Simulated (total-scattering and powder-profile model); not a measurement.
# Thermal motion in the pair distribution function of AgO

AgO, cubic, space group F4̄3m (No. 216), with a = 4.816 Å. G(r) was computed for X-rays from the same positions with three strengths of thermal motion, and cut at Q = 25 Å⁻¹.

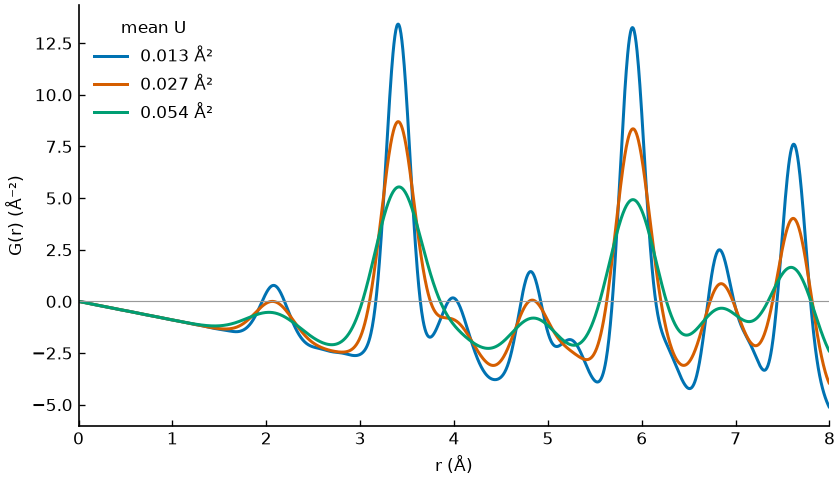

The highest peak shown, at 3.40 Å, sinks from 13.4 to 5.5 Å⁻² as the mean square displacement of the atoms (along one direction) goes from 0.013 to 0.054 Å². A pair's distance spreads by the displacements of both atoms, so its peak has the variance Uᵢ + Uⱼ; the number of pairs, and with it the area, stays. The model lets near neighbours move partly together, which keeps the first peaks sharper than the far ones.
